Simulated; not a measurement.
# C3H7ClSi: a spread of methods and bases, part 2 of 2

Gaussian basis; the settings change from run to run. Earlier steps stand in the parts before.

### 8 RPBE/cc-pVDZ

This run has coordinates scaled by 1.05, D3(BJ) with three-body dispersion, the search for lower states set to off.

in.yaml reads:

```yaml
crystal:
  periodic: [false, false, false]
  atoms:
    - {symbol: Cl, position_ang: [-2.840150, 0.580741, 1.470385]}
    - {symbol: C, position_ang: [-0.969891, 0.442054, 1.580246]}
    - {symbol: Si, position_ang: [-0.276751, -0.673026, 0.115692]}
    - {symbol: C, position_ang: [1.490517, -0.287720, -0.578041]}
    - {symbol: C, position_ang: [0.256682, 0.173879, -1.534338]}
    - {symbol: H, position_ang: [-0.538464, 1.500970, 1.520432]}
    - {symbol: H, position_ang: [-0.723802, 0.009619, 2.611105]}
    - {symbol: H, position_ang: [-0.821993, -2.124820, 0.114241]}
    - {symbol: H, position_ang: [2.138375, -1.139612, -0.969397]}
    - {symbol: H, position_ang: [2.110335, 0.551545, -0.118877]}
    - {symbol: H, position_ang: [0.146011, -0.389331, -2.518481]}
    - {symbol: H, position_ang: [0.109772, 1.297634, -1.657160]}
basis:
  gaussian: {orbitals: cc-pVDZ}
hamiltonian: {xc: {name: RPBE}, dispersion: d3bjatm}
scf: {lower_state_search: off}
output: {forces: true}
```

On the command line:

```bash
$ dft run in.yaml --threads 4 --pin off --events-out ev --progress --plain --max-ram 10444MiB
```

Log, shortened:

```text
Functional definition: RPBE
  name "RPBE"
  cite "Hammer, Hansen & Nørskov, Phys. Rev. B 59, 7413 (1999) doi:10.1103/PhysRevB.59.7413"
  cite "Perdew, Burke & Ernzerhof, Phys. Rev. Lett. 77, 3865 (1996) doi:10.1103/PhysRevLett.77.3865"
[...]
1448 factors; their error is unknown
[...]
mean field -23622.67655024 eV, -868.1173511959 hartree, gradient 1.9e-6 eV, S^2 0.000000; 0 other end points of the search recorded, 0 dependent functions left out
[...]
reference -23622.67658917 eV, -868.1173526267 hartree; 28, 28 occupied and 85, 85 virtual orbitals, 1448 factors
Total energy: -23624.13510452 eV, -868.1709520774 hartree
Atom 0 at    -2.840150     0.580741     1.470385 Å, force     1.050321    -0.103536     0.030284 eV/Å
Atom 1 at    -0.969891     0.442054     1.580246 Å, force     0.309907     0.114612     0.138582 eV/Å
[...]
Atom 4 at     0.256682     0.173879    -1.534338 Å, force     0.456173    -0.107976     0.240510 eV/Å
Atom 5 at    -0.538464     1.500970     1.520432 Å, force    -0.505614    -1.021440     0.006927 eV/Å
Atom 6 at    -0.723802     0.009619     2.611105 Å, force    -0.343760     0.382091    -1.019589 eV/Å
Atom 7 at    -0.821993    -2.124820     0.114241 Å, force     0.288899     0.748501    -0.007794 eV/Å
Atom 8 at     2.138375    -1.139612    -0.969397 Å, force    -0.710425     0.798262     0.381392 eV/Å
Atom 9 at     2.110335     0.551545    -0.118877 Å, force    -0.685093    -0.798339    -0.431311 eV/Å
Atom 10 at     0.146011    -0.389331    -2.518481 Å, force     0.115431     0.490772     1.019928 eV/Å
Atom 11 at     0.109772     1.297634    -1.657160 Å, force     0.150716    -1.111749     0.209304 eV/Å
Dipole moment:     0.392072     0.003246     0.006751 e Å
Checks for a lower state left out: stability, starts, cluster_reference, orbital_swaps, neighbouring_geometries, increment
```

It took 0.4 s on 4 threads of AMD EPYC 9R45, shared host; peak memory 0.57 GiB.

Largest force 1.142 eV/Å, dipole 1.88 D.

### 9 r2SCANh/6-31++G**

This run has unrestricted orbitals, density fitting with def2-universal-jkfit.

in.yaml reads:

```yaml
crystal:
  periodic: [false, false, false]
  atoms:
    - {symbol: Cl, position_ang: [-2.704905, 0.553087, 1.400367]}
    - {symbol: C, position_ang: [-0.923705, 0.421004, 1.504996]}
    - {symbol: Si, position_ang: [-0.263573, -0.640977, 0.110183]}
    - {symbol: C, position_ang: [1.419540, -0.274019, -0.550516]}
    - {symbol: C, position_ang: [0.244459, 0.165599, -1.461274]}
    - {symbol: H, position_ang: [-0.512823, 1.429495, 1.448030]}
    - {symbol: H, position_ang: [-0.689336, 0.009161, 2.486767]}
    - {symbol: H, position_ang: [-0.782851, -2.023638, 0.108801]}
    - {symbol: H, position_ang: [2.036548, -1.085345, -0.923235]}
    - {symbol: H, position_ang: [2.009843, 0.525281, -0.113216]}
    - {symbol: H, position_ang: [0.139059, -0.370791, -2.398553]}
    - {symbol: H, position_ang: [0.104545, 1.235842, -1.578248]}
basis:
  gaussian: {orbitals: "6-31++G**", fitting: {mean_field: def2-universal-jkfit}}
magnetization: {spin_polarized: true, initial_magnetization: 0}
hamiltonian: {xc: {name: r2SCANh}}
output: {forces: true}
```

Launched as before.

Log, shortened:

```text
Functional definition: r2SCANh
  name "r2SCANh"
  cite "Bursch, Neugebauer, Ehlert & Grimme, J. Chem. Phys. 156, 134105 (2022) doi:10.1063/5.0086040"
  cite "Furness, Kaplan, Ning, Perdew & Sun, J. Phys. Chem. Lett. 11, 8208 (2020) doi:10.1021/acs.jpclett.0c02405"
  cite "Furness, Kaplan, Ning, Perdew & Sun, J. Phys. Chem. Lett. 11, 9248 (2020) doi:10.1021/acs.jpclett.0c03077"
  parent r2scan
[...]
607 factors; integrals over basis functions are off by at most 3.2e-1 eV
[...]
mean field -23620.20835721 eV, -868.0266467753 hartree, gradient 2.0e-5 eV, S^2 0.000000; 0 other end points of the search recorded, 0 dependent functions left out
[...]
reference -23620.20839913 eV, -868.0266483159 hartree; 28, 28 occupied and 117, 117 virtual orbitals, 607 factors
Total energy: -23620.20839913 eV, -868.0266483159 hartree
[...]
Atom 2 at    -0.263573    -0.640977     0.110183 Å, force    -0.140406    -0.272288     0.116085 eV/Å
Atom 3 at     1.419540    -0.274019    -0.550516 Å, force     0.174790     0.025655    -0.030774 eV/Å
Atom 4 at     0.244459     0.165599    -1.461274 Å, force     0.008729     0.076657    -0.154401 eV/Å
Atom 5 at    -0.512823     1.429495     1.448030 Å, force     0.034970     0.040876     0.014565 eV/Å
Atom 6 at    -0.689336     0.009161     2.486767 Å, force     0.018655     0.003141     0.045402 eV/Å
Atom 7 at    -0.782851    -2.023638     0.108801 Å, force     0.010580     0.018660    -0.007074 eV/Å
Atom 8 at     2.036548    -1.085345    -0.923235 Å, force     0.036677    -0.046198    -0.017367 eV/Å
Atom 9 at     2.009843     0.525281    -0.113216 Å, force     0.038053     0.047826     0.022677 eV/Å
Atom 10 at     0.139059    -0.370791    -2.398553 Å, force    -0.007832    -0.028655    -0.054326 eV/Å
Atom 11 at     0.104545     1.235842    -1.578248 Å, force    -0.006091     0.063552    -0.007530 eV/Å
Dipole moment:     0.408914     0.006756     0.025428 e Å
```

Run time: 1.7 s. Hardware: 4 threads of AMD EPYC 9R45, shared host; peak memory 0.57 GiB.

Largest force 0.415 eV/Å, dipole 1.97 D, ⟨S²⟩ 0.000.

### 10 r2SCANh/6-31G

Set apart from the defaults: a grid of angular degree 23.

Edit in.yaml of step 9 so:

```diff
@@ -16,4 +16,3 @@
 basis:
-  gaussian: {orbitals: "6-31++G**", fitting: {mean_field: def2-universal-jkfit}}
-magnetization: {spin_polarized: true, initial_magnetization: 0}
+  gaussian: {orbitals: 6-31G, final_grid: {core_spheres: 8, valence_spheres: 7, degree: 23}}
 hamiltonian: {xc: {name: r2SCANh}}
```

Launched as before.

Log, shortened:

```text
Functional definition: r2SCANh
  name "r2SCANh"
  cite "Bursch, Neugebauer, Ehlert & Grimme, J. Chem. Phys. 156, 134105 (2022) doi:10.1063/5.0086040"
  cite "Furness, Kaplan, Ning, Perdew & Sun, J. Phys. Chem. Lett. 11, 8208 (2020) doi:10.1021/acs.jpclett.0c02405"
  cite "Furness, Kaplan, Ning, Perdew & Sun, J. Phys. Chem. Lett. 11, 9248 (2020) doi:10.1021/acs.jpclett.0c03077"
  parent r2scan
[...]
886 factors; integrals over basis functions are off by at most 1.9e-4 eV
[...]
mean field -23617.51604955 eV, -867.9277062934 hartree, gradient 2.8e-5 eV, S^2 0.000000; 0 other end points of the search recorded, 0 dependent functions left out
[...]
reference -23617.51605606 eV, -867.9277065330 hartree; 28, 28 occupied and 39, 39 virtual orbitals, 886 factors
Total energy: -23617.51605606 eV, -867.9277065330 hartree
[...]
Atom 2 at    -0.263573    -0.640977     0.110183 Å, force    -0.724496    -0.829142     0.769186 eV/Å
Atom 3 at     1.419540    -0.274019    -0.550516 Å, force     0.901498     0.214354    -0.415182 eV/Å
Atom 4 at     0.244459     0.165599    -1.461274 Å, force     0.317776     0.442025    -0.839267 eV/Å
Atom 5 at    -0.512823     1.429495     1.448030 Å, force     0.063031     0.014689     0.024715 eV/Å
Atom 6 at    -0.689336     0.009161     2.486767 Å, force     0.050155     0.006935     0.013271 eV/Å
Atom 7 at    -0.782851    -2.023638     0.108801 Å, force    -0.078924    -0.218622    -0.008214 eV/Å
Atom 8 at     2.036548    -1.085345    -0.923235 Å, force     0.028763    -0.029893     0.032199 eV/Å
Atom 9 at     2.009843     0.525281    -0.113216 Å, force     0.017653     0.000135     0.050253 eV/Å
Atom 10 at     0.139059    -0.370791    -2.398553 Å, force    -0.051990     0.000256    -0.021279 eV/Å
Atom 11 at     0.104545     1.235842    -1.578248 Å, force    -0.036082     0.026311    -0.016679 eV/Å
Dipole moment:     0.481150     0.006790     0.003316 e Å
```

It took 0.5 s on 4 threads of AMD EPYC 9R45, shared host; peak memory 0.57 GiB.

Largest force 1.974 eV/Å, dipole 2.31 D.

### 11 All runs side by side

```
              level  charge  multiplicity               geometry  functions  energy (eV)    time
      PBE/def2-TZVP       0             1                relaxed        209   -23612.997   0.6 s
       revPBE/6-31G       0             1  relaxed, point charge         67   -23617.213  0.35 s
    wPBEh/def2-SVPD       0             1                 shaken        167   -23605.723   1.9 s
     HF/aug-pcseg-2       1             2                relaxed        399   -23560.413    28 s
 r2SCAN0/cc-pVTZ-DK       0             1                relaxed        256   -23678.815   1.4 s
rPW86-PBE/def2-TZVP       0             1                relaxed        209   -23652.395     7 s
       RPBE/cc-pVDZ       0             1                 scaled        113   -23624.135   0.4 s
  r2SCANh/6-31++G**       0             1                relaxed        145   -23620.208   1.7 s
      r2SCANh/6-31G       0             1                relaxed         67   -23617.516   0.5 s
```

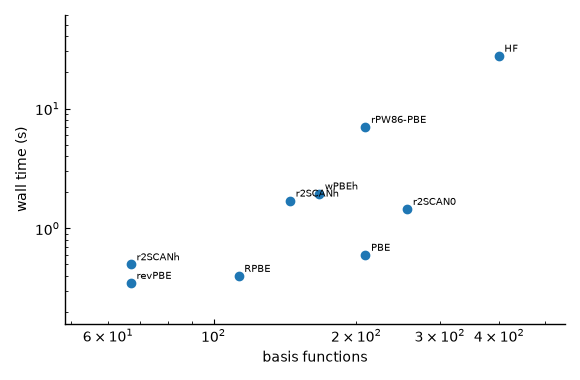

Wall time against the number of basis functions (shared host).

### 12 What came out

This closing draws on all 2 parts.

| quantity | value |
| --- | --- |
| runs | 9 |
| quickest | revPBE/6-31G, 0.35 s |
| slowest | HF/aug-pcseg-2, 28 s |
| spread of total energies, same state and geometry | 65.8 eV |
| dipole, same state and geometry | 1.65 to 2.31 D |

In words: HF/aug-pcseg-2 took 79 times as long as revPBE/6-31G. The jobs differ in tasks and options as well as level. The totals spread over 66 eV; they can't be compared across methods or bases. Some of these runs are scalar-relativistic and others not, which shifts the totals of all-electron atoms past neon by several eV an atom and more; core potentials, where a basis has them, take the core out of the total altogether. At the PBE0-D4/def2-TZVP geometry and in the same state, the sound runs without point charges leave forces up to 1.97 eV/Å (r2SCANh/6-31G), against 3.9 eV/Å where the atoms were moved. At that geometry and state the dipole changes by 40 % between the lowest and highest value.
